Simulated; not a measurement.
# Single-point calculation of Rh

- system: Rh (Fm-3m, 1 atom in the cell)
- method: DFT, LDA, plane waves, PAW, no spin polarisation

The structure derives from a Materials Project entry. Figures and captions count atoms from 1; the log counts them from 0 in places.

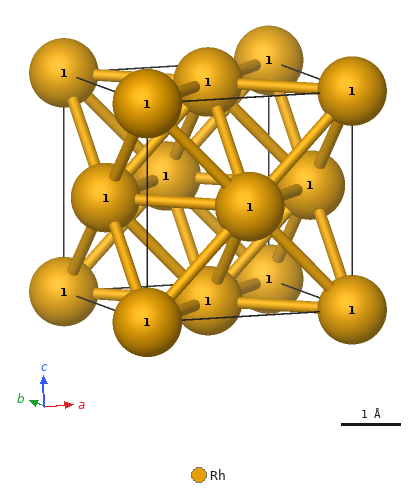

*The input geometry (ball-and-stick view of the cell 4 times as large as that of the calculation, set on its symmetry axes, seen slightly off an axis; atoms are numbered from 1 in the order of the input).*

**Results in brief**

- outcome: converged
- space group (tolerance 0.01 Å): Fm-3m (225)
- electrons treated: 17
- free energy: −6278.6524 eV
- Fermi energy: 23.223 eV
- gap on the k-point mesh: none (metallic)
- pressure: 0.00 GPa
- largest force (length of the vector): under 0.001 eV/Å
- hardware: 4 threads of Arm Neoverse V2, 24 GiB of memory available, shared host
- wall time: 2.8 s (CPU time 10 s)
- peak memory: 0.39 GiB

Settings chosen away from the usual ones: scf.eigensolver.kind set to davidson; basis.precision set to f64; scf.convergence.dr2_threshold set to 1e-09. The program warns: the SCF threshold is looser than advised for the printed stress; the k-point mesh lowers the symmetry that the run can use.

**Input**
```yaml
crystal:
  lattice:
    - [2.6542598518, 0.0, 0.0]
    - [-1.3271299259, 2.2986564599, 0.0]
    - [1.3271299259, 0.76621882, 2.1671940939]
  atoms:
    - { symbol: Rh, position: [0.0, 0.0, 0.0] }
basis:
  ecutwfc: 420
  precision: f64
kpoints:
  mp_grid: { grid: [15, 15, 16] }
hamiltonian:
  xc: lda
scf:
  occupations: { method: gaussian, width: 0.1 }
  eigensolver: { kind: davidson }
  convergence: { dr2_threshold: 1.0e-09 }
output:
  forces: true
  eigenvalues: true
  stress: true
```

Run as:
```bash
dft run input.yaml --threads 4 --pin off --max-ram 8192MiB --backend cpu --events-out ev --progress --plain --runs-dir out
```

**The program's output**
```
Warning: crystal.symmetry: narrowed to the stabiliser of the k-point mesh — unitary ops 48 → 4; excluded 44 operations that carry a point of the 15×15×16 mesh (shift [0, 0, 0]) off the mesh (the run samples exactly the mesh kpoints.mp_grid names, as under crystal.symmetry.detect: false, and its converged state has the mesh's symmetry, not the crystal's; ε∞, the Born charges and the force constants of a linear response (`dielectric:` by the response, `phonons.method: dfpt`) are averaged over those of the crystal's operations that the state keeps within a tolerance, where `mesh_tensors`, `unaveraged_element` or `gamma_mean_max_change_ev_ang2` stands beside them; a row that `dielectric.field_direction` solves alone is averaged likewise, with nothing beside; a Γ-centred mesh of equal divisions is mapped onto itself by every operation and keeps the whole group, as does a half-shifted one under kpoints.further_shifts: images)
Warning: output.stress: scf.convergence.dr2_threshold = 1e-9 eV is looser than the 1e-10 eV advised for a printed stress (1e-10 eV for each atom of the cell: 1). What an SCF threshold leaves in a stress goes as its square root, and in the free energy as the threshold itself, and one threshold admits the most on a small cell: of the crystals measured, under no hybrid functional and no lock of the moments, on runs that ended without the residual-converged pass, on stresses that held no estimate of that error, the worst erred by over 100 MPa in a component at 1e-7 eV an atom and by under 5 at 1e-10. Set scf.convergence.dr2_threshold to 1e-10 eV or tighter. The threshold is an SCF's pass mark: one that does not reach it within its budget of iterations ends unconverged, or closes short of it on a stop that the run arms, and scf.convergence.dr2_threshold's page says what that costs each kind of run
Engine: dft, aarch64-unknown-linux-gnu
Pseudopotentials: kind: paw
Pseudopotential: Rh, paw, valence charge 17, recommended cutoff 420 eV (normal), Rh.paw
Functional definition: SPW92
  exchange = slater_x
  correlation = pw_c
Crystal: 1 atoms, lattice volume = 13.223 Å³
Basis set: ecut = 420 eV, 259 PW (Γ)
Bands: 13, of which v1, the nominal top of the filled ones, is band 9 counted from 1 (8 counted from 0)
Symmetry: 4 space group operations
k-points: 968 of 3600
Non-local potential: Rh, projectors of the file, l = 0: 3, l = 1: 2, l = 2: 2, l = 3: 1
PAW form: soft (Blöchl's): semilocal exchange-correlation on the pseudo side does not see the compensation charge
PAW frozen core: Rh, regenerated for the run's functional, and the local potential with it (the file was generated under x = pbe(κ = 0.804, μ = 0.2195149727645171), c = pbe(β = 0.06672455060314922))
PAW one-centre angular grid: Rh, 590 points (default); XC on 64 Gauss nodes
Initial density: superposition of atomic densities (neutral atoms: chi_scale 0, normalization atom), corrected by the library's trained network
Initial wavefunctions: pseudopotential atomic-orbital guess
Functional: x = slater, c = lda
SCF iter   1: F=—  HF=-6278.655158 eV  |F-HF|=—  |Δ(HF+E_count)|=         —  Δρ=1.11e-2  dr2=9.17e-3  ethr=1.77e-3  ⟨swp⟩=6.8  Hψ=54129  notcnv=0
preconditioner: auto → none  [metal: Δε(μ)=0.001 eV  Ē_g=14.392 eV  σ=0.100 eV  W_gap=0.00  n_scr=0 (ndim 8)  ℏωp=30.6 eV  f_vac=0.000  D(μ)=1.30/eV (n_scr^D=14)]
SCF iter   2: F=—  HF=-6278.652665 eV  |F-HF|=—  |Δ(HF+E_count)|=   2.49e-3  Δρ=4.78e-3  dr2=1.14e-3  ethr=5.39e-5  ⟨swp⟩=3.1  Hψ=28641  notcnv=0  defer=20
SCF iter   3: F=—  HF=-6278.652375 eV  |F-HF|=—  |Δ(HF+E_count)|=   2.90e-4  Δρ=2.44e-3  dr2=1.35e-4  ethr=6.71e-6  ⟨swp⟩=3.0  Hψ=23169  notcnv=0  defer=3
iter 4 solved again at ethr=5.29e-9 eV; its pass at ethr=7.92e-7 eV (dr2=8.99e-7 eV) is discarded
SCF iter   4: F=—  HF=-6278.652353 eV  |F-HF|=—  |Δ(HF+E_count)|=   2.20e-5  Δρ=1.43e-4  dr2=8.32e-7  ethr=5.29e-9  ⟨swp⟩=3.0  Hψ=45145  notcnv=0  defer=1
SCF iter   5: F=—  HF=-6278.652353 eV  |F-HF|=—  |Δ(HF+E_count)|=   9.10e-8  Δρ=3.63e-5  dr2=4.26e-8  ethr=4.90e-9  ⟨swp⟩=2.0  Hψ=21016  notcnv=0  defer=1
SCF iter   6: F=—  HF=-6278.652353 eV  |F-HF|=—  |Δ(HF+E_count)|=   1.18e-8  Δρ=1.54e-5  dr2=6.60e-9  ethr=2.51e-10  ⟨swp⟩=3.0  Hψ=24126  notcnv=0  defer=1
SCF iter   7: F=-6278.652353 eV  HF=-6278.652353 eV  |F-HF|=1.24e-10  |Δ(HF+E_count)|=   2.23e-9  Δρ=3.31e-6  dr2=2.79e-10  ethr=3.88e-11  ⟨swp⟩=2.7  Hψ=21674  notcnv=0  defer=1
the search or the solves at the SCF's close seem to have found levels that the self-consistency loop had missed (the run counts 2). By its estimate they hold under 1e-12 electrons; where the run keeps them, the occupations were computed again with them
SCF 1 converged in 7 iterations: F = -6278.652353 eV  dr2 = 2.79e-10
  Residual-converged pass: ⟨swp⟩=3.0  Hψ=28706  notcnv=0  max |occ|·‖R‖ = 6.6e-7 eV (tolerance 6.7e-7 eV)  dr2=2.79e-10  dr2_onsite=6.39e-11  max |Δocc| = 1.3e-8
  greatest PAW one-centre occupation: 1.000 electrons in one spin orbital (limit 2), on the Rh atom at site 0 (counted from 0), in its partial waves of l = 0
```

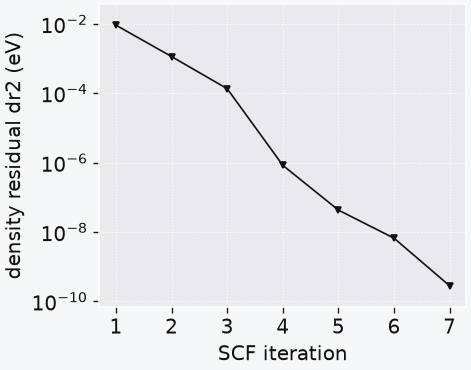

*Convergence of the self-consistent field: density residual dr2 against the SCF iteration.*

The residual falls at every step.

```
SCF converged after 7 iterations
Free energy (F): -6278.652353 eV
Harris-Foulkes:  -6278.652353 eV  (|F-HF|=1.24e-10)
Internal energy: -6278.645754 eV  (E = F + TS)
E sigma→0 (E₀):  -6278.649053 eV
Entropy (-TS):   -0.006600 eV (-6.600 meV/atom)
Fermi energy:    23.222870 eV
--- Per-component energies (eV) ---
  E_band       = -73.281072
  E_kinetic    = 574.742130
  E_local      = -1520.051943  (includes V_loc(G=0)·N_el)
  E_nonlocal   = 360.171843
  E_hartree    = 532.412543
  E_xc         = -221.236025
  E_vxc        = -278.973020  (∫ρ·V_xc dr)
  E_paw        = -3463.822884  (= ΣΔE_a)
  E_vpaw       = -273.995673  (= ΣTr[D̂ρ^β])
  E_aug_tail   = 0.000724  (compensation charges beyond the density's cutoff)
  E_ewald      = -2541.484623
  E_core_change = 0.622482  (= ΣΔE_core)
  E_smearing   = -0.006600  (= −TS)
  E_closure    = -0.000000  (closes the sum)
  Σ components = -6278.652353   (vs F -6278.652353, Δ=0.00e0)
--- Forces (eV/Å), atoms counted from 1 ---
  atom   1  Rh     0.00000000     0.00000000     0.00000000
  max |Σ_I F_I| component: 2.47e-32 eV/Å
--- Stress (GPa, compression-positive) ---
       -0.020015       0.099243       0.028299
        0.099243      -0.134611       0.016339
        0.028299       0.016339       0.164222
  P = ⅓ Tr σ = 0.0032 GPa (0.032 kbar)
--- Band table (eV; the first three rows and the last of 968) ---
  k-point 0: bands = ["-55.6483", "-23.1249", "-23.1214", "-23.1175", "14.8664", "19.9060", "19.9072", "19.9082", "22.1621", "22.1639", "38.9488", "44.4360", "44.4377"]
  k-point 1: bands = ["-55.6432", "-23.1511", "-23.1293", "-23.1258", "15.0301", "19.8339", "19.9714", "19.9726", "22.1248", "22.1266", "39.1919", "43.6420", "44.6798"]
  k-point 2: bands = ["-55.6287", "-23.2457", "-23.1420", "-23.1385", "15.4919", "19.6597", "20.1350", "20.1359", "22.0535", "22.0556", "39.8285", "42.0290", "45.3828"]
  k-point 967: bands = ["-55.5115", "-23.9583", "-23.2604", "-23.2397", "16.8046", "19.7344", "19.9227", "22.7229", "23.8148", "25.0650", "32.1350", "38.7072", "44.0377"]
```
